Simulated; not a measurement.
# Atoms in PbSO₄

PbSO₄ (space group Pnma, No. 62), a = 14.188 Å, b = 5.238 Å and c = 4.716 Å. This is the relaxed structure, by r²SCAN.

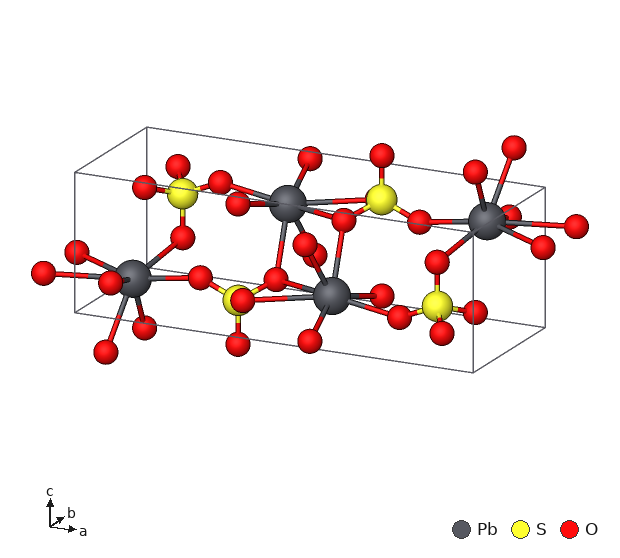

The frame is the conventional cell. Atoms beyond the cell are drawn where they complete the neighbours of those inside.

Each Pb has seven O neighbours, three at 2.43–2.54 Å and four at 2.75–2.86 Å. Each S has four O neighbours, 1.46–1.50 Å away, at the corners of a tetrahedron. No two SO₄ tetrahedra have an atom in common. The bonds link all atoms into one three-dimensional net.

The conventional cell holds 4 formula units in 350.5 Å³, which makes a density of 5.75 g/cm³. The run says nothing on whether this crystal structure is the stable one.

Cost of the run (cell relaxation, r2SCAN, PbSO4, 24 atoms, k-mesh 2×5×5, cutoff 500 eV): 9.2 min of wall time on 4 threads of Arm Neoverse V2, shared host.
